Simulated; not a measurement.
# B_i (void) in ZnS (F-43m), charge +2

Aim: the structure, spin and electronic states of B_i (void) in ZnS (F-43m) with charge +2. The model is a cell of 54 host atoms with 1 B put in.

Program: an electronic-structure code. Level of theory: plane-wave PAW DFT, r2SCAN; relaxation and single points of a defect supercell at fixed charge in a uniform background. Results are calculated unless marked as measured.

**1. The structure**

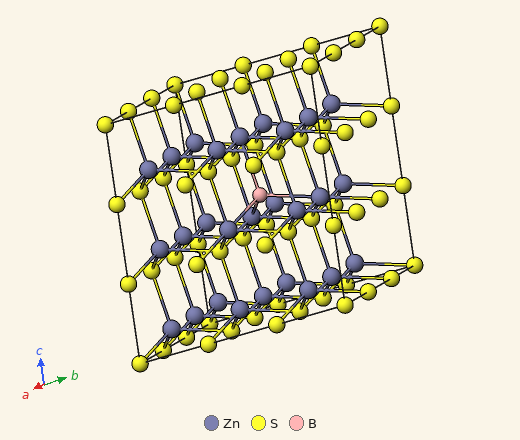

The cell as given, slightly off an axis (zinc blue, sulfur yellow, boron pink). Bonds to atoms that aren't drawn are left out. Some periodic images of atoms are drawn too.

The cell holds 55 atoms: 27 Zn, 27 S and 1 B. Cell: a = 11.435 Å, b = 11.435 Å, c = 11.435 Å, α = 60.0°, β = 60.0°, γ = 60.0°. It derives from ZnS (space group F-43m). Nearest the centre at fractional (0.083, 0.750, 0.750): B55 at 0.00 Å, Zn17 at 2.33 Å, Zn13 at 2.33 Å, Zn5 at 2.33 Å, Zn35 at 2.33 Å, S52 at 2.70 Å, S48 at 2.70 Å, S54 at 2.70 Å. The cell carries charge +2.

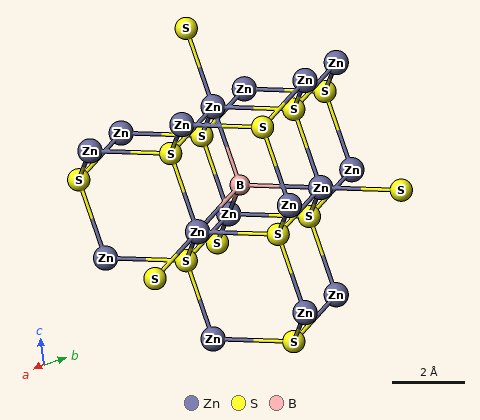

The atoms within 5 Å of the centre.

Known beforehand: the electronic dielectric constant, 6.09, and the static one, 9.21, computed on the host (DFPT, PBEsol, on the r2SCAN cell), and a cell off the functional's own equilibrium shifts the ionic part.

The cell's shortest repeat is 11.4 Å.

The run is spin-polarised, with the moment locked to 1 μB.

**2. Relaxing the atoms, r2SCAN**

Each atom starts 0.05 Å or so off its site in a random direction: a symmetric start keeps its symmetry, and would miss off-centre moves and Jahn–Teller distortions. Forces are taken at one point at (¼, ¼, ¼). The cell holds 2 electrons fewer than the neutral one, with a uniform background that keeps it neutral on the whole. The electron count is odd, so at least one spin is unpaired; this run locks the moment at 1 μB.

Contents of qp2_M1.relax/input.yaml:

```yaml
crystal:
  lattice:
    - [0.0, 8.08548368, 8.08548368]
    - [8.08548368, 0.0, 8.08548368]
    - [8.08548368, 8.08548368, 0.0]
  atoms:
    - { symbol: Zn, position: [0.0, 0.0, 0.0] }
    - { symbol: S, position: [0.25, 0.25, 0.25] }
    - { symbol: Zn, position: [0.0, 0.0, 0.33333333] }
    - { symbol: S, position: [0.25, 0.25, 0.58333333] }
    - { symbol: Zn, position: [0.0, 0.0, 0.66666667] }
    - { symbol: S, position: [0.25, 0.25, 0.91666667] }
    - { symbol: Zn, position: [0.0, 0.33333333, 0.0] }
    - { symbol: S, position: [0.25, 0.58333333, 0.25] }
    - { symbol: Zn, position: [0.0, 0.33333333, 0.33333333] }
    - { symbol: S, position: [0.25, 0.58333333, 0.58333333] }
    - { symbol: Zn, position: [0.0, 0.33333333, 0.66666667] }
    - { symbol: S, position: [0.25, 0.58333333, 0.91666667] }
    - { symbol: Zn, position: [0.0, 0.66666667, 0.0] }
    - { symbol: S, position: [0.25, 0.91666667, 0.25] }
    - { symbol: Zn, position: [0.0, 0.66666667, 0.33333333] }
    - { symbol: S, position: [0.25, 0.91666667, 0.58333333] }
    - { symbol: Zn, position: [0.0, 0.66666667, 0.66666667] }
    - { symbol: S, position: [0.25, 0.91666667, 0.91666667] }
    - { symbol: Zn, position: [0.33333333, 0.0, 0.0] }
    - { symbol: S, position: [0.58333333, 0.25, 0.25] }
    - { symbol: Zn, position: [0.33333333, 0.0, 0.33333333] }
    - { symbol: S, position: [0.58333333, 0.25, 0.58333333] }
    - { symbol: Zn, position: [0.33333333, 0.0, 0.66666667] }
    - { symbol: S, position: [0.58333333, 0.25, 0.91666667] }
    - { symbol: Zn, position: [0.33333333, 0.33333333, 0.0] }
    - { symbol: S, position: [0.58333333, 0.58333333, 0.25] }
    - { symbol: Zn, position: [0.33333333, 0.33333333, 0.33333333] }
    - { symbol: S, position: [0.58333333, 0.58333333, 0.58333333] }
    - { symbol: Zn, position: [0.33333333, 0.33333333, 0.66666667] }
    - { symbol: S, position: [0.58333333, 0.58333333, 0.91666667] }
    - { symbol: Zn, position: [0.33333333, 0.66666667, 0.0] }
    - { symbol: S, position: [0.58333333, 0.91666667, 0.25] }
    - { symbol: Zn, position: [0.33333333, 0.66666667, 0.33333333] }
    - { symbol: S, position: [0.58333333, 0.91666667, 0.58333333] }
    - { symbol: Zn, position: [0.33333333, 0.66666667, 0.66666667] }
    - { symbol: S, position: [0.58333333, 0.91666667, 0.91666667] }
    - { symbol: Zn, position: [0.66666667, 0.0, 0.0] }
    - { symbol: S, position: [0.91666667, 0.25, 0.25] }
    - { symbol: Zn, position: [0.66666667, 0.0, 0.33333333] }
    - { symbol: S, position: [0.91666667, 0.25, 0.58333333] }
    - { symbol: Zn, position: [0.66666667, 0.0, 0.66666667] }
    - { symbol: S, position: [0.91666667, 0.25, 0.91666667] }
    - { symbol: Zn, position: [0.66666667, 0.33333333, 0.0] }
    - { symbol: S, position: [0.91666667, 0.58333333, 0.25] }
    - { symbol: Zn, position: [0.66666667, 0.33333333, 0.33333333] }
    - { symbol: S, position: [0.91666667, 0.58333333, 0.58333333] }
    - { symbol: Zn, position: [0.66666667, 0.33333333, 0.66666667] }
    - { symbol: S, position: [0.91666667, 0.58333333, 0.91666667] }
    - { symbol: Zn, position: [0.66666667, 0.66666667, 0.0] }
    - { symbol: S, position: [0.91666667, 0.91666667, 0.25] }
    - { symbol: Zn, position: [0.66666667, 0.66666667, 0.33333333] }
    - { symbol: S, position: [0.91666667, 0.91666667, 0.58333333] }
    - { symbol: Zn, position: [0.66666667, 0.66666667, 0.66666667] }
    - { symbol: S, position: [0.91666667, 0.91666667, 0.91666667] }
    - { symbol: B, position: [0.083333, 0.75, 0.75] }
  host:
    repeats: [3, 3, 3]
    atoms:
      - { symbol: Zn, position: [0.0, 0.0, 0.0] }
      - { symbol: S, position: [0.75, 0.75, 0.75] }
total_charge: 2
basis:
  ecutwfc: 500
  xc_grid: 2
hamiltonian:
  xc: r2scan
  pseudopotentials: { kind: paw, paw: { folder: soft_1 } }
kpoints:
  mp_grid: { grid: [1, 1, 1], shift: [0.25, 0.25, 0.25] }
magnetization:
  spin_polarized: true
  initial_magnetization: 1
  spin_locking: { lock_magnetization: hard }
scf:
  occupations: { method: fixed }
  max_iter: 100
output:
  forces: true
  charged_corrections:
    epsilon: 6.09
    static_epsilon: 9.21
    defect_position: [0.083333, 0.75, 0.75]
relax:
  f_tol: 0.02
  max_steps: 80
  random_displacement: { amplitude: 0.05, seed: 3403 }
checkpoint:
  write: "../qp2_M1.relax.run"
  compress: false
  write_wavefunctions: true
  write_every: 100000
```

Command:

```bash
> dft run input.yaml --threads 4 --pin off --max-ram 15073MiB --backend cpu --events-out ev --progress --plain --runs-dir out
```

Numbers of over 12 decimals in the logs are rounded to 6 here.

What it wrote:

```text
[... repeated set-up lines and file paths are left out, and long positions are rounded to six places ...]
Warning: This run holds its total moment fixed (magnetization.spin_locking.lock_magnetization: hard) and mixes its density by anderson or broyden (scf.mixing.algorithm, typed or taken by auto). [...]
Engine: dft, x86_64-unknown-linux-gnu
Pseudopotentials: kind: paw
Pseudopotential: Zn, paw, valence charge 12, recommended cutoff 500 eV (meta_gga), soft_1/Zn.paw
Pseudopotential: S, paw, valence charge 6, recommended cutoff 500 eV (meta_gga), soft_1/S.paw
Pseudopotential: B, paw, valence charge 3, recommended cutoff 500 eV (meta_gga), soft_1/B.paw
Functional definition: r2SCAN
  parameter k0 = 0.174
  parameter k1 = 0.065
  parameter a1 = 4.9479
  exchange = r2scan_x(k0 = k0, k1 = k1, a1 = a1)
  correlation = r2scan_c
Crystal: 55 atoms, lattice volume = 1057.178 Å³
Basis set: ecut = 500 eV, 26813 PW (Γ), exchange–correlation on 180×180×180 points (8 copies of the dense FFT grid, shifted against one another)
Bands: 299, of which v1, the nominal top of the filled ones, is band 244 counted from 1 (243 counted from 0)
Symmetry: 1 space group operations
k-points: 1
Non-local potential: Zn, projectors of the file, l = 0: 2, l = 1: 2, l = 2: 3, l = 3: 1
Non-local potential: S, projectors of the file, l = 0: 2, l = 1: 2, l = 2: 1
Non-local potential: B, projectors of the file, l = 0: 2, l = 1: 2, l = 2: 1
PAW form: soft (Blöchl's): semilocal exchange-correlation on the pseudo side does not see the compensation charge
PAW frozen core: Zn, regenerated for the run's functional (the file was generated under x = pbe(κ = 0.804, μ = 0.219515), c = pbe(β = 0.066725))
PAW frozen core: S, regenerated for the run's functional (the file was generated under x = pbe(κ = 0.804, μ = 0.219515), c = pbe(β = 0.066725))
PAW frozen core: B, regenerated for the run's functional (the file was generated under x = pbe(κ = 0.804, μ = 0.219515), c = pbe(β = 0.066725))
PAW one-centre angular grid: Zn, 590 points (default); XC on 160 Gauss nodes
PAW one-centre angular grid: S, 302 points (default); XC on 160 Gauss nodes
PAW one-centre angular grid: B, 302 points (default); XC on 223 of its mesh's 2233 points in the sphere
Initial density: superposition of atomic densities (chi_scale 0.1, normalization cell, long waves kept (reshape's long-wave potential 0.02 eV rms))
Starting moments: Σ|m| = 1 μB on 55 of 55 sites
Initial wavefunctions: pseudopotential atomic-orbital guess
Functional: x = r2scan, c = r2scan; τ floored in thin density (d = 2e-4 eV/Å³)
SCF iter   1: F=—  HF=-114468.809608 eV  |F-HF|=—  |Δ(HF+E_count)|=         —  Δρ=3.58e-2 (↑3.37e-2 ↓3.58e-2)  dr2=2.82e1  dr2_τ=9.47e-2  dr2_m=4.38e-2  M=1.000 μB ∫|m|=1.020 μB  β_m=1.20  ethr=3.10e-3  ⟨swp⟩=5.0  Hψ=2178  notcnv=0  defer=104
preconditioner: auto → Resta (q_TF=auto, 2.398 Å⁻¹)  ε∞=5.4  [insulator: Δε(μ)=0.065 eV  Ē_g=12.047 eV  n_scr=258 (ndim 8)  ℏωp=25.2 eV  f_vac=0.000  ε∞_Penn≈5.4]
spin=Collinear: Resta preconditioning applied to the charge; magnetization (m = ρ↑ − ρ↓) channel mixes plain (no charge-response kernel on spin).
SCF iter   2: F=—  HF=-114464.182646 eV  |F-HF|=—  |Δ(HF+E_count)|=    4.63e0  Δρ=1.85e-2 (↑1.85e-2 ↓1.80e-2)  dr2=9.00e0  dr2_τ=1.62e-2  dr2_m=2.34e-3  M=1.000 μB ∫|m|=1.101 μB  β_m=1.20  ethr=3.10e-3  ⟨swp⟩=2.5  Hψ=1085  notcnv=0  defer=104  κ⁻¹=1.0e0(r=1)
SCF iter   3: F=—  HF=-114463.677333 eV  |F-HF|=—  |Δ(HF+E_count)|=   5.05e-1  Δρ=6.87e-3 (↑6.15e-3 ↓6.87e-3)  dr2=1.88e0  dr2_τ=5.25e-3  dr2_m=2.79e-2  M=1.000 μB ∫|m|=1.197 μB  β_m=1.20  ethr=1.85e-3  ⟨swp⟩=3.0  Hψ=1092  notcnv=0  defer=104  κ⁻¹=3.9e-2(r=2)
SCF iter   4: F=—  HF=-114463.637082 eV  |F-HF|=—  |Δ(HF+E_count)|=   4.03e-2  Δρ=4.79e-3 (↑4.68e-3 ↓4.79e-3)  dr2=1.05e0  dr2_τ=1.98e-3  dr2_m=1.33e-3  M=1.000 μB ∫|m|=1.203 μB  β_m=1.20  ethr=3.85e-4  ⟨swp⟩=3.0  Hψ=936  notcnv=0  defer=107  κ⁻¹=1.3e-2(r=3)
SCF iter   5: F=—  HF=-114463.745374 eV  |F-HF|=—  |Δ(HF+E_count)|=   1.08e-1  Δρ=2.20e-3 (↑2.20e-3 ↓2.08e-3)  dr2=1.12e-1  dr2_τ=5.73e-4  dr2_m=3.08e-3  M=1.000 μB ∫|m|=1.288 μB  β_m=1.20  ethr=2.15e-4  ⟨swp⟩=3.5  Hψ=992  notcnv=0  defer=107  κ⁻¹=1.4e-3(r=4)
SCF iter   6: F=—  HF=-114463.778991 eV  |F-HF|=—  |Δ(HF+E_count)|=   3.36e-2  Δρ=1.41e-3 (↑1.19e-3 ↓1.41e-3)  dr2=5.24e-2  dr2_τ=1.89e-4  dr2_m=1.14e-3  M=1.000 μB ∫|m|=1.244 μB  β_m=1.20  ethr=2.30e-5  ⟨swp⟩=2.5  Hψ=1090  notcnv=0  defer=107  κ⁻¹=8.3e-4(r=5)
SCF iter   7: F=—  HF=-114463.768015 eV  |F-HF|=—  |Δ(HF+E_count)|=   1.10e-2  Δρ=5.75e-4 (↑5.29e-4 ↓5.75e-4)  dr2=1.27e-2  dr2_τ=5.13e-5  dr2_m=1.90e-4  M=1.000 μB ∫|m|=1.218 μB  β_m=1.20  ethr=1.08e-5  ⟨swp⟩=2.5  Hψ=936  notcnv=0  defer=107  κ⁻¹=3.5e-4(r=6)
SCF iter   8: F=—  HF=-114463.764859 eV  |F-HF|=—  |Δ(HF+E_count)|=   3.16e-3  Δρ=2.59e-4 (↑2.41e-4 ↓2.59e-4)  dr2=2.16e-3  dr2_τ=1.05e-5  dr2_m=7.22e-5  M=1.000 μB ∫|m|=1.212 μB  β_m=1.20  ethr=2.61e-6  ⟨swp⟩=2.5  Hψ=976  notcnv=0  defer=107  κ⁻¹=7.2e-5(r=7)
SCF iter   9: F=—  HF=-114463.767198 eV  |F-HF|=—  |Δ(HF+E_count)|=   2.34e-3  Δρ=2.23e-4 (↑1.58e-4 ↓2.23e-4)  dr2=1.17e-3  dr2_τ=4.36e-6  dr2_m=5.70e-5  M=1.000 μB ∫|m|=1.208 μB  β_m=1.20  ethr=4.43e-7  ⟨swp⟩=2.0  Hψ=936  notcnv=0  defer=107  κ⁻¹=1.7e-5(r=8)
[...]
relax step  15: F+E_penalty+E_count = -114466.87640983 eV  Δ(F+E_penalty+E_count) = -1.981e-3 eV  max|allowed force component| = 2.245e-2 eV/Å  Δτ_max = 0.0534 Å  (10 SCF iters, accepted)
[...]
relax step  16: F+E_penalty+E_count = -114466.87728191 eV  Δ(F+E_penalty+E_count) = -8.721e-4 eV  max|allowed force component| = 1.799e-2 eV/Å  Δτ_max = 0.0327 Å  (10 SCF iters, accepted)
NSCF: frozen V_eff on 1 k-points
the band table was solved once a step of the walk had ended and its energy, with any forces and stress, was formed, with the checks that follow a solve (2669 applications of the Hamiltonian). They found nothing against the state; [...]
iter 1 solved again at ethr=2.68e-12 eV; its pass at ethr=3.10e-3 eV (dr2=1.30e-8 eV) is discarded
SCF iter   1: F=—  HF=-114466.877282 eV  |F-HF|=—  |Δ(HF+E_count)|=         —  Δρ=6.03e-7 (↑6.03e-7 ↓5.80e-7)  dr2=1.30e-8  dr2_τ=4.26e-11  dr2_m=1.85e-10  M=1.000 μB ∫|m|=1.184 μB  β_m=1.20  ethr=2.68e-12  ⟨swp⟩=2.0  Hψ=2126  notcnv=0
SCF iter   2: F=-114466.877282 eV  HF=-114466.877282 eV  |F-HF|=2.40e-9  |Δ(HF+E_count)|=   2.91e-9  Δρ=4.65e-7 (↑4.65e-7 ↓4.48e-7)  dr2=8.63e-9  dr2_τ=2.20e-11  dr2_m=1.54e-11  M=1.000 μB ∫|m|=1.184 μB  ethr=2.67e-12  ⟨swp⟩=3.0  Hψ=1322  notcnv=0
SCF 17 converged in 2 iterations: F = -114466.877282 eV  dr2 = 8.63e-9
NSCF: frozen V_eff on 1 k-points
the band table was solved once a step of the walk had ended and its energy, with any forces and stress, was formed, with the checks that follow a solve (1842 applications of the Hamiltonian). They found nothing against the state; [...]
SCF converged after 2 iterations
Stability not checked: this state was not tested for a lower state beside it, because the mixer in use, unlike msr1, does not test its closes by its own steps (another_mixer; see scf.mixing.algorithm and scf.lower_state_search)
Magnetization: 1.0000 μB (244.0000 up, 243.0000 down)
Absolute magnetization: 1.1940 μB (∫|ρ↑−ρ↓|, with the PAW one-centre terms)
Spin contamination: 0.0093 ħ² per cell (⟨S²⟩ above its minimum at these occupations)
Per-site moments (μB) at R_I (Å): [(0.00078977, 0.956283), (0.00409764, 0.950892), (0.000978433, 0.951943), [... 52 left out ...]
Free energy (F): -114466.877282 eV
Harris-Foulkes:  -114466.877282 eV  (|F-HF|=2.40e-9)
Internal energy: -114466.877282 eV  (E = F + TS)
E sigma→0 (E₀):  -114466.877282 eV
Fermi energy:    7.211325 (↑ 7.211325, ↓ 5.626793) eV
--- Per-component energies (eV) ---
  E_band       = -11.273946
  E_kinetic    = 6840.901960
  E_local      = -61397.218913  (includes V_loc(G=0)·N_el)
  E_nonlocal   = 23239.722034
  E_hartree    = 23491.452610
  E_xc         = -4173.614972
  E_vxc        = -3813.301614  (∫ρ·V_xc dr)
  E_paw        = -68476.064417  (= ΣΔE_a)
  E_vpaw       = -12049.081334  (= ΣTr[D̂ρ^β])
  E_aug_tail   = 0.001934  (compensation charges beyond the density's cutoff)
  E_vtau       = 184.797574  (kinetic-family band-sum trace: ∫τ·v_τ [+ j·A + Jᵃ·Aᵃ] dr)
  E_ewald      = -33984.144719
  E_core_change = -7.912799  (= ΣΔE_core)
  E_smearing   = -0.000000  (= −TS)
  E_closure    = -0.000000  (closes the sum)
  E_deformation_potential = 24.088195  (in the stress; not in F)
  Σ components = -114466.877282   (vs F -114466.877282, Δ=0.00e0)
--- Forces (eV/Å), atoms counted from 1 ---
  atom   1  Zn    -0.00166378     0.00151825    -0.00133285
  atom   2  S     -0.00144741    -0.00535203     0.00322990
  [... 2 atoms left out ...]
  atom   5  Zn     0.00363118    -0.00217243     0.00101017
  [... 4 atoms left out ...]
  atom  10  S      0.01156708    -0.01061374    -0.00102562
  [... 2 atoms left out ...]
  atom  13  Zn    -0.00124571    -0.00287932     0.00554329
  [... 2 atoms left out ...]
  atom  16  S     -0.00618757    -0.00191409    -0.00018183
  atom  17  Zn    -0.01063998     0.00000194     0.01258960
  [... 17 atoms left out ...]
  atom  35  Zn    -0.00411590    -0.00655750     0.00332976
  [... 12 atoms left out ...]
  atom  48  S      0.00325683    -0.00612598    -0.01529822
  [... 3 atoms left out ...]
  atom  52  S     -0.00558988     0.00037618    -0.00162612
  [... 1 atom left out ...]
  atom  54  S      0.00123890    -0.00140008    -0.00334013
  atom  55  B      0.01040189     0.01796721    -0.00211197
  max |Σ_I F_I| component: 1.47e-3 eV/Å
--- Charged-cell corrections in eV (Makov–Payne, q = +2.000 e, ε = 9.210) ---
  F (periodic)     = -114466.877282  (uncorrected; the corrections below are reported, never added to it)
  E_corr1          = +0.886569  (monopole, q²α_M/2εL)
  F Makov-Payne    = -114465.990713  (F + E_corr1; no measured alignment; for a localised charge, not one spread in a band: unchecked)
  no potential alignment in this run, which stands beside a crystal: run the host's input off dft write-host-input, and read the two finished runs by dft place-levels (neither reads a slab, a wire or a sheet, whose cell leaves a vacuum)
--- Band table (eV) ---
  k-point 0 ↑: bands = ["-9.0708", "-7.9311", "-7.6766", "-7.6540", [... 291 left out ...] "12.9592", "12.9918", "13.0145", "13.0561"]
  k-point 0 ↓: bands = ["-8.9066", "-7.9233", "-7.6588", "-7.6245", [... 291 left out ...] "12.9770", "13.0165", "13.0288", "13.0888"]
--- Relaxed structure (16 steps of the walk, 15 accepted, 0 SCFs on fresh bases) ---
  F+E_penalty+E_count = -114466.87728191 eV   max|allowed force component| = 1.799e-2 eV/Å
  atoms:
    - { symbol: Zn, position: [-0.004107, 0.008025, 0.000488] }
    - { symbol: S, position: [0.248235, 0.252488, 0.249548] }
    [... 2 atoms left out ...]
    - { symbol: Zn, position: [-0.000115, 0.001156, 0.666740] }
    [... 4 atoms left out ...]
    - { symbol: S, position: [0.238256, 0.577859, 0.619370] }
    [... 2 atoms left out ...]
    - { symbol: Zn, position: [-0.020849, 0.687948, 0.017227] }
    [... 2 atoms left out ...]
    - { symbol: S, position: [0.248823, 0.927784, 0.579442] }
    - { symbol: Zn, position: [-0.018009, 0.688641, 0.650127] }
    [... 17 atoms left out ...]
    - { symbol: Zn, position: [0.350651, 0.688132, 0.646265] }
    [... 12 atoms left out ...]
    - { symbol: S, position: [0.954969, 0.578190, 0.903038] }
    [... 3 atoms left out ...]
    - { symbol: S, position: [0.912170, 0.928869, 0.579043] }
    [... 1 atom left out ...]
    - { symbol: S, position: [0.912567, 0.927645, 0.915718] }
    - { symbol: B, position: [0.134943, 0.604178, 0.799551] }
```

Elapsed: 48 min, on 4 threads of AMD EPYC 7571, shared host; peak memory 5 GiB.

Step by step:

| step | energy less that of the first step (eV) | largest force component (eV/Å) |
| --- | --- | --- |
| 1 | 0.0000 | 0.8219 |
| 2 | -0.4899 | 0.4961 |
| 3 | -0.7379 | 0.5263 |
| 4 | -1.1110 | 1.2689 |
| 5 | -1.7430 | 1.0838 |
| 6 | -2.2868 | 1.0253 |
| 7 | -2.5748 | 0.9702 |
| 8 | -2.7685 | 0.5824 |
| 9 | -3.0095 | 0.3841 |
| 10 | -2.9190 | 2.0714 |
| 11 | -3.0893 | 0.1877 |
| 12 | -3.0962 | 0.1670 |
| 13 | -3.1025 | 0.0949 |
| 14 | -3.1059 | 0.0205 |
| 15 | -3.1079 | 0.0224 |
| 16 | -3.1088 | 0.0180 |

Relaxation step 10 was tried and not accepted.

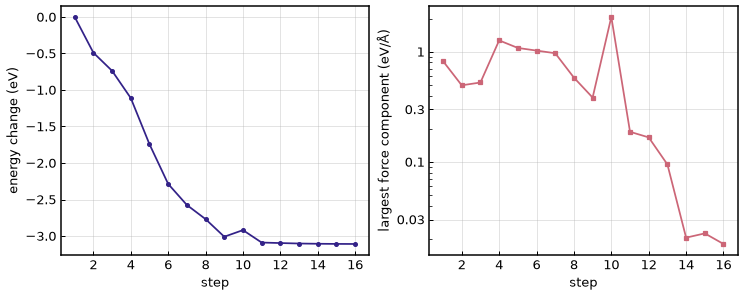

Energy and largest force along the relaxation.

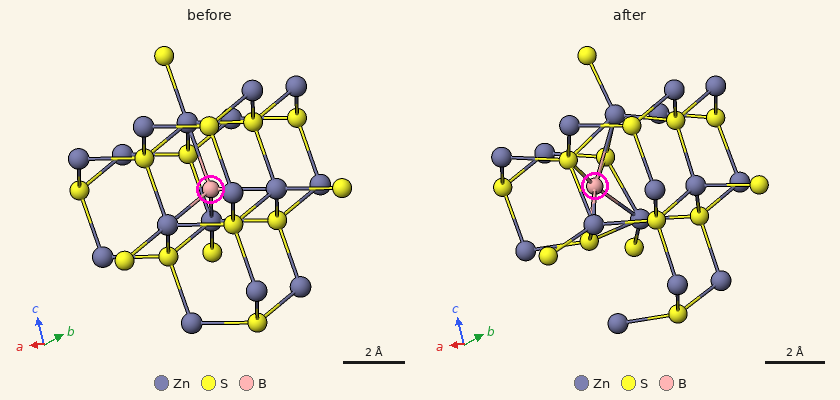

Before and after: the atoms that start within 5 Å of the centre. B55, which moves most, is ringed if it is among them.

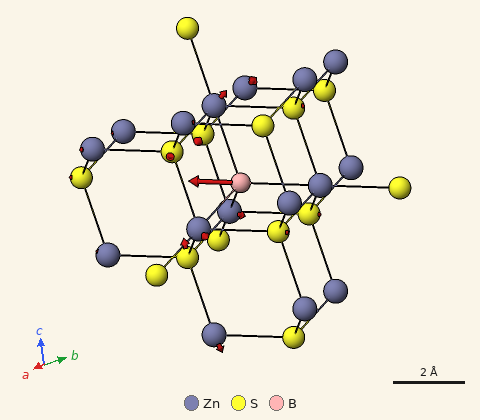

Displacements in the relaxation from the typed sites near the centre, scaled, the mean shift taken out; the longest in the cell stands for 1.37 Å.

The atoms that moved most (Å, from the sites as typed, ahead of the random displacement, the mean shift of all atoms taken out):

```
atom      dx      dy      dz  length
 B55  -0.779   0.826  -0.758   1.366
 S48  -0.153   0.208   0.272   0.375
Zn49   0.185  -0.237  -0.203   0.363
 S10   0.246   0.205  -0.136   0.348
Zn35   0.008  -0.017   0.317   0.318
Zn13   0.310  -0.021   0.007   0.311
Zn33  -0.159  -0.217   0.153   0.309
 S12  -0.168  -0.163  -0.161   0.284
```

The largest force component ends at 0.0180 eV/Å, within the tolerance of 0.02 eV/Å. The energy fell by 3.11 eV, counted from the randomly displaced start.

Neighbours of B55 at the end:

| atom | distance (Å) |
| --- | --- |
| S48 | 1.884 |
| S10 | 1.887 |
| S12 | 1.908 |
| Zn35 | 2.538 |
| Zn13 | 2.555 |
| Zn17 | 2.561 |
| Zn29 | 3.401 |
| Zn25 | 3.404 |
| S6 | 3.407 |
| Zn7 | 3.410 |

Among the atoms that came to bonding distance: S10–B55 1.89 Å (from 2.70); S12–B55 1.91 Å (from 2.70); S48–B55 1.88 Å (from 2.70).

[end of part 1 of 2]

[Logs are printed without paths, hosts, clocks, repeated set-up lines and the standing remarks that a program may print on its own settings, such as how far it seeks lower states.]

[Hosts, paths, dates, database ids (printed as entryN), source tags and the programs' standing remarks are cut or masked in the printed files.]

[A defect's name tells the site on which it was built; relaxed atoms can leave that site.]

[For some hosts the program warned that the k-mesh of the response run may be too coarse for force constants and the static dielectric constant; such warnings are not shown here.]
